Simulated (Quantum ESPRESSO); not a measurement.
# BaS (Fm-3m): potentials for phonons, part 2 of 3

Wanted: the same phonon run on BaS (Fm-3m) at several levels.

Quantum ESPRESSO 7.5; DFT LDA, scalar-relativistic, plane waves, PseudoDojo norm-conserving pseudopotentials.

So far. Step 2 (A first look): A gap of 1.9 eV opens on this mesh, so the crystal is taken as an insulator; the start stands at -2.2 GPa. Step 4 (Ground state): The cell stands at -0.004 GPa, close enough for phonons. The relaxed cell has a = 6.285 Å (conventional setting).

### 5. Zone-centre response

At q = 0 one unit cell holds all displacements; symmetry groups them into irreducible representations that are solved one by one. The response to a field gives ε∞ and the Born charges, which polar modes need.

The input, ph.in:

```
phonons
&inputph
   prefix = 'x'
   outdir = './tmp'
   fildyn = 'g.dyn'
   tr2_ph = 1.0d-18
   epsil = .true.
/
0.000000000000 0.000000000000 0.000000000000
```

Launch:

```bash
OMP_NUM_THREADS=1 mpirun -n 4 ph.x -nk 4 -in ph.in > ph.out
```

The program printed:

```text
[banners, grids, parts of the stress and lines that vanish by symmetry left out]
[banner, memory and clock lines left out]
Program PHONON v.7.5

     ./tmp/x.save/

     IMPORTANT: XC functional enforced from input :
     Exchange-correlation= PW
                           (   1   4   0   0   0   0   0)
     Any further DFT definition will be discarded
     Please, verify this is what you really want

     G-vector sticks info

     Reading collected, re-writing distributed wavefunctions in ./tmp/

     Number and degeneracy of irreps per q-point
       N         xq(1)         xq(2)         xq(3)   N irreps
       1   0.000000000   0.000000000   0.000000000       2
        3   3

     Calculation of q =    0.0000000   0.0000000   0.0000000

     phonons

     bravais-lattice index     =            0
     lattice parameter (alat)  =       8.3986  a.u.
     unit-cell volume          =     418.8981 (a.u.)^3
     number of atoms/cell      =            2
     number of atomic types    =            2
     kinetic-energy cut-off    =      57.0000  Ry
     charge density cut-off    =     228.0000  Ry
     convergence threshold     =      1.0E-18
     beta                      =       0.7000
     number of iterations used =            4
     Exchange-correlation= PW
                           (   1   4   0   0   0   0   0)

     celldm(1)=    8.39862  celldm(2)=    0.00000  celldm(3)=    0.00000
     celldm(4)=    0.00000  celldm(5)=    0.00000  celldm(6)=    0.00000

     crystal axes: (cart. coord. in units of alat)
               a(1) = (  0.0000  0.7071  0.7071 )
               a(2) = (  0.7071  0.0000  0.7071 )
               a(3) = (  0.7071  0.7071  0.0000 )

     reciprocal axes: (cart. coord. in units 2 pi/alat)
               b(1) = ( -0.7071  0.7071  0.7071 )
               b(2) = (  0.7071 -0.7071  0.7071 )
               b(3) = (  0.7071  0.7071 -0.7071 )

     Atoms inside the unit cell:

     Cartesian axes

     site n.  atom      mass           positions (alat units)
        1  Ba    137.3270   tau(    1) = (    0.00000    0.00000    0.00000  )
        2  S      32.0600   tau(    2) = (    0.70711    0.70711    0.70711  )

     Computing dynamical matrix for
                    q = (   0.0000000   0.0000000   0.0000000 )

     49 Sym.Ops. (with q -> -q+G )

     G cutoff =  407.3715  (  24309 G-vectors)     FFT grid: ( 45, 45, 45)
     number of k points=    16
                       cart. coord. in units 2pi/alat
        k(    1) = (   0.0000000   0.0000000   0.0000000), wk =   0.0092593
        k(    2) = (   0.1178511   0.1178511  -0.1178511), wk =   0.0740741
        k(    3) = (   0.2357023   0.2357023  -0.2357023), wk =   0.0740741
        [... further k-points left out ...]

     PseudoPot. # 1 for Ba read from file:
     ./pseudo/Ba.upf
     Pseudo is Norm-conserving + core correction, Zval = 10.0
     Using radial grid of 1912 points,  6 beta functions with:
                l(1) =   0
                l(2) =   0
                l(3) =   1
                l(4) =   1
                l(5) =   2
                l(6) =   2

     PseudoPot. # 2 for S  read from file:
     ./pseudo/S.upf
     Pseudo is Norm-conserving + core correction, Zval =  6.0
     Using radial grid of 1132 points,  6 beta functions with:
                l(1) =   0
                l(2) =   0
                l(3) =   1
                l(4) =   1
                l(5) =   2
                l(6) =   2

     Mode symmetry, O_h (m-3m)  point group:

     Electric field:
     Dielectric constant
     Born effective charges as d Force / d E

     Atomic displacements:
     There are    2 irreducible representations

     Representation     1      3 modes -  To be done

     Representation     2      3 modes -  To be done

     Alpha used in Ewald sum =   2.3000

     Electric Fields Calculation

      iter #   1   av.it.:   6.4
      thresh= 1.000E-02 alpha_mix =  0.700 |ddv_scf|^2 =  2.029E-07

      iter #   2   av.it.:  11.9
      thresh= 4.504E-05 alpha_mix =  0.700 |ddv_scf|^2 =  2.909E-08

      iter #   3   av.it.:  11.5
      thresh= 1.706E-05 alpha_mix =  0.700 |ddv_scf|^2 =  5.588E-10

      iter #   4   av.it.:  11.5
      thresh= 2.364E-06 alpha_mix =  0.700 |ddv_scf|^2 =  1.990E-11

      iter #   5   av.it.:  11.7
      thresh= 4.461E-07 alpha_mix =  0.700 |ddv_scf|^2 =  4.499E-13

      iter #   6   av.it.:  11.3
      thresh= 6.708E-08 alpha_mix =  0.700 |ddv_scf|^2 =  4.908E-16

      iter #   7   av.it.:  11.8
      thresh= 2.215E-09 alpha_mix =  0.700 |ddv_scf|^2 =  1.876E-17

      iter #   8   av.it.:  11.9
      thresh= 4.332E-10 alpha_mix =  0.700 |ddv_scf|^2 =  6.230E-20

     End of electric fields calculation

          Dielectric constant in cartesian axis

          (       5.260121919      -0.000000000      -0.000000000 )
          (      -0.000000000       5.260121919      -0.000000000 )
          (      -0.000000000      -0.000000000       5.260121919 )

          Effective charges (d Force / dE) in cartesian axis without acoustic sum rule applied (asr)

           atom    1  Ba    Mean Z*:        2.64529
      Ex  (        2.64529       -0.00000        0.00000 )
      Ey  (        0.00000        2.64529        0.00000 )
      Ez  (        0.00000        0.00000        2.64529 )
           atom    2  S     Mean Z*:       -2.65933
      Ex  (       -2.65933        0.00000        0.00000 )
      Ey  (        0.00000       -2.65933        0.00000 )
      Ez  (        0.00000        0.00000       -2.65933 )

          Effective charges Sum: Mean:       -0.01404
             -0.01404        0.00000        0.00000
              0.00000       -0.01404        0.00000
              0.00000        0.00000       -0.01404

          Effective charges (d Force / dE) in cartesian axis with asr applied:
           atom    1  Ba    Mean Z*:        2.65231
      E*x (        2.65231       -0.00000        0.00000 )
      E*y (       -0.00000        2.65231        0.00000 )
      E*z (       -0.00000        0.00000        2.65231 )
           atom    2  S     Mean Z*:       -2.65231
      E*x (       -2.65231        0.00000       -0.00000 )
      E*y (        0.00000       -2.65231       -0.00000 )
      E*z (        0.00000       -0.00000       -2.65231 )

     Representation #   1 modes #   1   2   3

     Self-consistent Calculation

      iter #   1   av.it.:   5.9
      thresh= 1.000E-02 alpha_mix =  0.700 |ddv_scf|^2 =  1.481E-07

      iter #   2   av.it.:  12.0
      thresh= 3.849E-05 alpha_mix =  0.700 |ddv_scf|^2 =  3.323E-08

      iter #   3   av.it.:  11.6
      thresh= 1.823E-05 alpha_mix =  0.700 |ddv_scf|^2 =  1.597E-10

      iter #   4   av.it.:  12.0
      thresh= 1.264E-06 alpha_mix =  0.700 |ddv_scf|^2 =  5.175E-12

      iter #   5   av.it.:  12.0
      thresh= 2.275E-07 alpha_mix =  0.700 |ddv_scf|^2 =  1.246E-13

      iter #   6   av.it.:  11.8
      thresh= 3.530E-08 alpha_mix =  0.700 |ddv_scf|^2 =  1.663E-16

[...]
End of self-consistent calculation

     Convergence has been achieved

     Representation #   2 modes #   4   5   6

     Self-consistent Calculation

[...]
iter #   2   av.it.:  12.3
      thresh= 4.594E-05 alpha_mix =  0.700 |ddv_scf|^2 =  3.533E-08

      iter #   3   av.it.:  12.1
      thresh= 1.880E-05 alpha_mix =  0.700 |ddv_scf|^2 =  4.188E-10

      iter #   4   av.it.:  12.1
      thresh= 2.046E-06 alpha_mix =  0.700 |ddv_scf|^2 =  1.652E-11

      iter #   5   av.it.:  12.5
      thresh= 4.065E-07 alpha_mix =  0.700 |ddv_scf|^2 =  6.035E-14

      iter #   6   av.it.:  12.1
      thresh= 2.457E-08 alpha_mix =  0.700 |ddv_scf|^2 =  1.353E-16

      iter #   7   av.it.:  11.9
      thresh= 1.163E-09 alpha_mix =  0.700 |ddv_scf|^2 =  5.922E-18

      iter #   8   av.it.:  12.2
      thresh= 2.433E-10 alpha_mix =  0.700 |ddv_scf|^2 =  6.256E-20

     End of self-consistent calculation

     Convergence has been achieved

     Number of q in the star =    1
     List of q in the star:
          1   0.000000000   0.000000000   0.000000000

          Dielectric constant in cartesian axis

          (       5.260121919      -0.000000000      -0.000000000 )
          (      -0.000000000       5.260121919      -0.000000000 )
          (      -0.000000000      -0.000000000       5.260121919 )

          Effective charges (d Force / dE) in cartesian axis without acoustic sum rule applied (asr)

           atom    1  Ba    Mean Z*:        2.64529
      Ex  (        2.64529       -0.00000        0.00000 )
      Ey  (        0.00000        2.64529        0.00000 )
      Ez  (        0.00000        0.00000        2.64529 )
           atom    2  S     Mean Z*:       -2.65933
      Ex  (       -2.65933        0.00000        0.00000 )
      Ey  (        0.00000       -2.65933        0.00000 )
      Ez  (        0.00000        0.00000       -2.65933 )

          Effective charges Sum: Mean:       -0.01404
             -0.01404        0.00000        0.00000
              0.00000       -0.01404        0.00000
              0.00000        0.00000       -0.01404

          Effective charges (d Force / dE) in cartesian axis with asr applied:
           atom    1  Ba    Mean Z*:        2.65231
      E*x (        2.65231       -0.00000        0.00000 )
      E*y (       -0.00000        2.65231        0.00000 )
      E*z (       -0.00000        0.00000        2.65231 )
           atom    2  S     Mean Z*:       -2.65231
      E*x (       -2.65231        0.00000       -0.00000 )
      E*y (        0.00000       -2.65231       -0.00000 )
      E*z (        0.00000       -0.00000       -2.65231 )

     Diagonalizing the dynamical matrix

     q = (    0.000000000   0.000000000   0.000000000 )

 **************************************************************************
     freq (    1) =       0.007164 [THz] =       0.238959 [cm-1]
     freq (    2) =       0.007164 [THz] =       0.238959 [cm-1]
     freq (    3) =       0.007164 [THz] =       0.238959 [cm-1]
     freq (    4) =       4.567649 [THz] =     152.360357 [cm-1]
     freq (    5) =       4.567649 [THz] =     152.360357 [cm-1]
     freq (    6) =       4.567649 [THz] =     152.360357 [cm-1]
 **************************************************************************

     Mode symmetry, O_h (m-3m)  point group:

     freq (   1-   3) =          0.2  [cm-1]   --> T_1u G_15  G_4- I
     freq (   4-   6) =        152.4  [cm-1]   --> T_1u G_15  G_4- I
```

It took 72 s on 4 MPI ranks of Arm Neoverse V1, shared host.

Read from the output:

| Quantity | Value |
| --- | --- |
| miss of the charge sum rule | 0.01404 e |
| largest acoustic frequency at the zone centre before the sum rule | 0.24 cm⁻¹ |
| highest optical zone-centre mode (no LO-TO term) | 152.4 cm⁻¹ |
| lowest optical zone-centre mode | 152.4 cm⁻¹ |
| mean high-frequency dielectric constant | 5.260 |
| largest Born charge in size (third of the trace) | 2.659 e |

Born charge (rows field, columns displacement), before the sum rule (e), principal values of the symmetric part by kind of site:

```
atom  atoms with these values    low  middle   high   mean
 Ba1                        1   2.65    2.65   2.65   2.65
  S2                        1  -2.66   -2.66  -2.66  -2.66
```

In full for Ba1:

```
2.65 0.00 0.00
0.00 2.65 0.00
0.00 0.00 2.65
```

High-frequency dielectric tensor:

```
5.26 0.00 0.00
0.00 5.26 0.00
0.00 0.00 5.26
```

The acoustic modes at Γ come out as far as 0.2 cm⁻¹ from zero, where they should vanish, a small numerical error; the Born charges miss their sum rule by 0.014 e, which is good.

### 6. Zone-centre analysis

A rigid shift of the crystal must cost nothing, but grids and finite bases break this; the acoustic sum rule is imposed before the matrix is diagonalised again. With Born charges the intensities follow, and the static dielectric tensor.

The input, dynmat.in:

```
&input
   fildyn = 'g.dyn'
   asr = 'simple'
   fileig = 'dynmat.eig'
   lperm = .true.
/
```

Launch:

```bash
dynmat.x -in dynmat.in > dynmat.out
```

The program printed:

```text
[banner, memory and clock lines left out]
Program DYNMAT v.7.5

     Reading Dynamical Matrix from file g.dyn
     ...Force constants read
     ...epsilon and Z* read
     A direction for q was not specified:TO-LO splitting will be absent

     Polarizability (A^3 units)
     multiply by 0.413216 for Clausius-Mossotti correction
        21.043788   -0.000000   -0.000000
        -0.000000   21.043788   -0.000000
        -0.000000   -0.000000   21.043788

     IR activities are in (D/A)^2/amu units

# mode   [cm-1]    [THz]      IR
    1     -0.00   -0.0000    0.0000
    2      0.00    0.0000    0.0000
    3      0.00    0.0000    0.0000
    4    152.36    4.5677    6.2442
    5    152.36    4.5677    6.2442
    6    152.36    4.5677    6.2442

Electronic dielectric permittivity tensor (relative, adimensional)
         5.260122   -0.000000   -0.000000
        -0.000000    5.260122   -0.000000
        -0.000000   -0.000000    5.260122

 ... with zone-center polar mode contributions
        14.502056   -0.000000    0.000000
        -0.000000   14.502056    0.000000
         0.000000    0.000000   14.502056
```

Wall time 0.47 s (1 thread).

Read from the output:

| Property | Result |
| --- | --- |
| mean static dielectric constant | 14.50 |

Unit eigenvectors of the mass-weighted matrix after the sum rule; no LO-TO term. Modes at Γ, with each element's share of the kinetic energy:

```
mode  frequency (cm⁻¹)  symmetry  Ba %  S %
   1               0.0  acoustic    81   19
   2               0.0  acoustic    81   19
   3               0.0  acoustic    81   19
   4             152.4       T1u    19   81
   5             152.4       T1u    19   81
   6             152.4       T1u    19   81
```

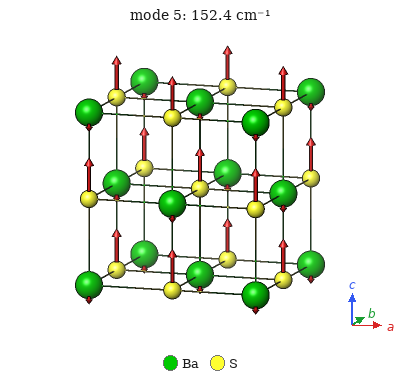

Displacement patterns of mode 5 at Γ; arrows are exaggerated. Some periodic images of atoms are drawn too.

Degenerate modes summed, no LO-TO term. Infrared lines, with heights relative to the strongest:

```
position (cm⁻¹)  lines merged  label  IR intensity, relative
            152             3    T1u                     100
```

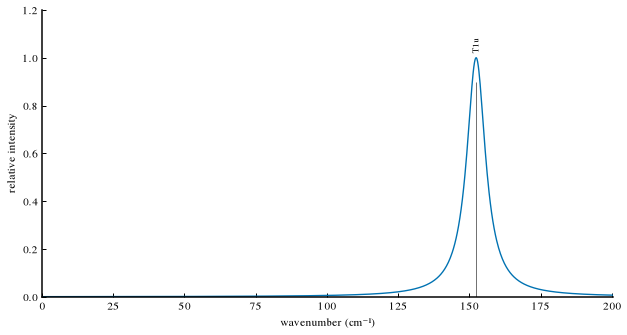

The infrared spectrum, broadened with Lorentzians of width 8 cm⁻¹; bars mark the lines.

Static dielectric tensor (ions relaxed, fixed cell):

```
14.50  0.00  0.00
 0.00 14.50  0.00
 0.00  0.00 14.50
```

The rule moves no optical mode by more than 0.1 cm⁻¹.

### 7. The LO-TO splitting (1 0 0)

A longitudinal polar mode sets up a macroscopic field that stiffens it; the term hangs on the direction from which q goes to zero.

The input, dynmat.in:

```
&input
   fildyn = 'g.dyn'
   asr = 'simple'
   fileig = 'dynmat.eig'
   q(1) = 1.0
   q(2) = 0.0
   q(3) = 0.0
/
```

Launch:

```bash
dynmat.x -in dynmat.in > dynmat.out
```

The program printed:

```text
[banner, memory and clock lines left out]
Program DYNMAT v.7.5

     Reading Dynamical Matrix from file g.dyn
     ...Force constants read
     ...epsilon and Z* read

     Polarizability (A^3 units)
     multiply by 0.413216 for Clausius-Mossotti correction
        21.043788   -0.000000   -0.000000
        -0.000000   21.043788   -0.000000
        -0.000000   -0.000000   21.043788

     IR activities are in (D/A)^2/amu units

# mode   [cm-1]    [THz]      IR
    1      0.00    0.0000    0.0000
    2      0.00    0.0000    0.0000
    3      0.00    0.0000    0.0000
    4    152.36    4.5677    6.2442
    5    152.36    4.5677    6.2442
    6    252.99    7.5843    6.2442
```

Run time: 0.46 s. Hardware: 1 thread.

This step gave:

```
highest mode moved by the LO-TO term : 253.0 cm⁻¹
```

Zone-centre frequencies as printed; negative means imaginary. Modes:

```
mode  frequency (cm⁻¹)
   1                 0
   2                 0
   3                 0
   4             152.4
   5             152.4
   6               253
```

The field moves one mode, from 152 to 253 cm⁻¹; the others stay.

### 8. Relaxing the cell and atoms, LDA, GBRV ultrasoft

Each level has its own equilibrium cell, and frequencies belong to that cell.

The potential files change with the level, under the same file names as before.

This step: DFT LDA, scalar-relativistic, plane waves, GBRV ultrasoft pseudopotentials (Quantum ESPRESSO 7.5).

The input, relax.in:

```
&control
   calculation = 'vc-relax'
   prefix = 'x'
   outdir = './tmp'
   pseudo_dir = './pseudo'
   tprnfor = .true.
   tstress = .true.
   forc_conv_thr = 2.0d-05
   etot_conv_thr = 1.0d-07
   nstep = 40
/
&system
   ibrav = 0
   nat = 2
   ntyp = 2
   ecutwfc = 48
   ecutrho = 288.0
   occupations = 'fixed'
   nbnd = 10
/
&electrons
   conv_thr = 1.0d-11
   mixing_beta = 0.7
   electron_maxstep = 100
/
&ions
/
&cell
   press_conv_thr = 0.2
/
ATOMIC_SPECIES
 Ba    137.3270  Ba.upf
 S      32.0600  S.upf
CELL_PARAMETERS angstrom
     0.000000000    3.142634819    3.142634819
     3.142634819    0.000000000    3.142634819
     3.142634819    3.142634819    0.000000000
ATOMIC_POSITIONS crystal
 Ba     0.000000000   0.000000000   0.000000000
 S      0.500000000   0.500000000   0.500000000
K_POINTS automatic
 6 6 6 0 0 0
```

Launch:

```bash
OMP_NUM_THREADS=1 mpirun -n 4 pw.x -nk 4 -in relax.in > relax.out
```

The program printed:

```text
[banners, grids, parts of the stress and lines that vanish by symmetry left out]
[banner, memory and clock lines left out]
Program PWSCF v.7.5

[...]
kinetic-energy cutoff     =      48.0000  Ry
     charge density cutoff     =     288.0000  Ry
     scf convergence threshold =      1.0E-11
[...]
energy convergence thresh.=      1.0E-07
     force convergence thresh. =      2.0E-05
     press convergence thresh. =      2.0E-01
     Exchange-correlation=  SLA  PZ   NOGX NOGC
                           (   1   1   0   0   0   0   0)
[...]
48 Sym. Ops., with inversion, found
[...]
number of k points=    16
[...]
End of self-consistent calculation
[...]
highest occupied, lowest unoccupied level (ev):     6.0963    7.9960
!    total energy              =     -94.75519178 Ry
[...]
convergence has been achieved in  15 iterations
[...]
scf convergence threshold =      1.0E-11
[...]
press convergence thresh. =      2.0E-01
     Exchange-correlation=  SLA  PZ   NOGX NOGC
                           (   1   1   0   0   0   0   0)
[...]
48 Sym. Ops., with inversion, found
[...]
number of k points=    16
[...]
c_bands:  1 eigenvalues not converged
     c_bands:  1 eigenvalues not converged
[...]
End of self-consistent calculation
[...]
highest occupied, lowest unoccupied level (ev):     6.0963    7.9960
!    total energy              =     -94.75519178 Ry
[...]
convergence has been achieved in  12 iterations
[...]
atom    1 type  1   force =    -0.00000000   -0.00000000   -0.00000000
     atom    2 type  2   force =     0.00000000   -0.00000000   -0.00000000
     Total force =     0.000000     Total SCF correction =     0.000000
[...]
total   stress  (Ry/bohr**3)                   (kbar)     P=       -0.13
[...]
XML data file, charge density, pseudopotentials, collected wavefunctions
```

Run time: 15 s. Hardware: 4 MPI ranks; 61 s of CPU time.

Little changed from the start: no atom moved by 0.005 Å and no cell edge by 0.1 %.

This step gave:

- pressure: -0.01300 GPa
- gap on the k-mesh: 1.900 eV

### 9. Self-consistent run for the response, LDA, GBRV ultrasoft

The input, scf.in:

```
&control
   calculation = 'scf'
   prefix = 'x'
   outdir = './tmp'
   pseudo_dir = './pseudo'
   tprnfor = .true.
   tstress = .true.
/
&system
   ibrav = 0
   nat = 2
   ntyp = 2
   ecutwfc = 40.0
   ecutrho = 240.0
   occupations = 'fixed'
   nbnd = 10
/
&electrons
   conv_thr = 1.0d-12
   mixing_beta = 0.7
   electron_maxstep = 100
/
ATOMIC_SPECIES
 Ba    137.3270  Ba.upf
 S      32.0600  S.upf
CELL_PARAMETERS angstrom
     0.000000000    3.142634819    3.142634819
     3.142634819    0.000000000    3.142634819
     3.142634819    3.142634819    0.000000000
ATOMIC_POSITIONS crystal
 Ba     0.000000000   0.000000000   0.000000000
 S      0.500000000   0.500000000   0.500000000
K_POINTS automatic
 6 6 6 0 0 0
```

Launch:

```bash
OMP_NUM_THREADS=1 mpirun -n 4 pw.x -nk 4 -in scf.in > scf.out
```

The program printed:

```text
[banners, grids, parts of the stress and lines that vanish by symmetry left out]
[banner, memory and clock lines left out]
Program PWSCF v.7.5

[...]
kinetic-energy cutoff     =      40.0000  Ry
     charge density cutoff     =     240.0000  Ry
     scf convergence threshold =      1.0E-12
[...]
Exchange-correlation=  SLA  PZ   NOGX NOGC
                           (   1   1   0   0   0   0   0)
[...]
48 Sym. Ops., with inversion, found
[...]
number of k points=    16
[...]
End of self-consistent calculation
[...]
highest occupied, lowest unoccupied level (ev):     6.0964    7.9960
!    total energy              =     -94.75498653 Ry
[...]
convergence has been achieved in  15 iterations
[...]
atom    1 type  1   force =     0.00000000    0.00000000   -0.00000000
     atom    2 type  2   force =     0.00000000    0.00000000    0.00000000
     Total force =     0.000000     Total SCF correction =     0.000000
[...]
total   stress  (Ry/bohr**3)                   (kbar)     P=       -0.51
[...]
XML data file, charge density, pseudopotentials, collected wavefunctions
```

Wall time 6.5 s (4 MPI ranks); 26 s of CPU time.

This step gave:

```yaml
pressure: -0.05100 GPa
```

(Part 2 of 3 ends here.)

[Host names and launcher messages were left out of these logs when they were recorded.]

[Logs are printed without paths, hosts, clocks, repeated set-up lines and the standing remarks that a program may print on its own settings, such as how far it seeks lower states.]

[Hosts, paths, dates, database ids (printed as entryN), source tags and the programs' standing remarks are cut or masked in the printed files.]
